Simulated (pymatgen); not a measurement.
# Solving a cubic structure from its powder pattern

A compound of magnesium and oxygen in the ratio 1 : 1, with a density of 3.57 g/cm³, gives this powder pattern with Cu Kα₁ radiation (1.5406 Å). What is its structure?

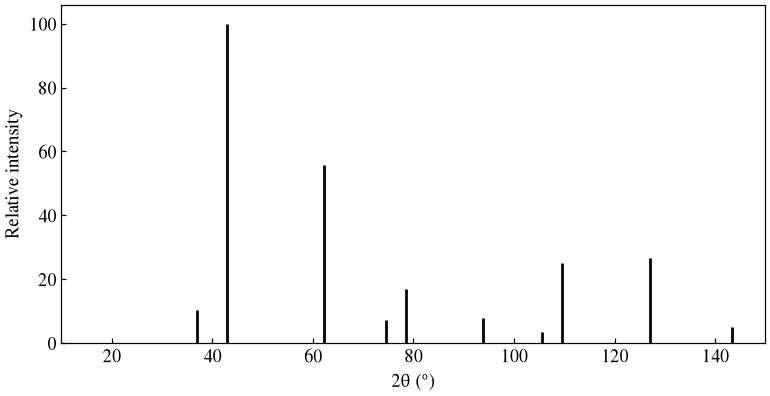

## Solution

1. With Cu Kα₁ radiation (1.5406 Å) the first seven lines stand at 2θ = 36.89°, 42.85°, 62.22°, 74.58°, 78.51°, 93.88° and 105.54°. Their sin² θ stand to each other as 3, 4, 8, 11, 12, 16 and 19, sums of three squares. Only lines with all indices odd or all even occur, so the lattice is face-centred cubic, with a = 4.217 Å.
2. A formula unit weighs 40.3 g/mol. With the density of 3.57 g/cm³ the cell holds ρa³N_A/M = 4.00 of them, so four.
3. Four magnesium atoms on a face-centred lattice leave two likely places for the four oxygen atoms: halfway along the edges (rock salt) or at a quarter of the cell's diagonals (zinc blende). In rock salt the two kinds scatter in phase for (200) and in opposite phase for (111); in zinc blende it is (200) that they weaken. Counting electrons, (200) should have about 13 times the intensity of (111) in rock salt and 0.04 times in zinc blende. The pattern shows 9.6, so it is rock salt.

MgO has the rock salt structure, space group Fm3̄m, a = 4.217 Å. Each atom has six neighbours of the other kind at a/2 = 2.11 Å. (The pattern is a simulation.)

Run time: 2.6 s on 1 thread of Arm Neoverse N1, shared host (pymatgen, X-ray powder pattern, MgO).
